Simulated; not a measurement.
# TeO₃ monolayer: density of states by element and shell

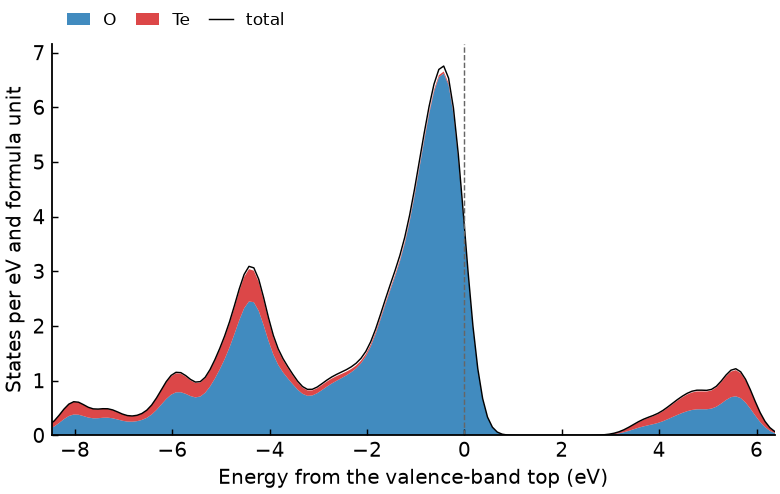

TeO₃ monolayer; a = 5.167 Å in the plane. An r²SCAN calculation by the program (a plane-wave cutoff of 500 eV and 6 × 6 × 1 k-points). The curves are smoothed (Gaussian, σ = 0.27 eV). Zero is the top of the valence band.

The uppermost 1 eV of the filled states is almost purely O 2p (97 %). Above the gap of 3.4 eV, the first 1.5 eV of empty states are a mix of O 2p (52 %) and Te 5s (39 %). The tallest filled peak in the plot stands near −0.4 eV and is almost purely O 2p (97 %).

r²SCAN as a rule gives too small a gap. Spin–orbit coupling is left out; with Te it would split and shift some states.

The run (SCF, states at listed k-points, fields at the nuclei and DOS, r2SCAN, TeO3, 8 atoms, k-mesh 6×6×1, cutoff 500 eV) took 34 s on 4 threads of Arm Neoverse V1, shared host.
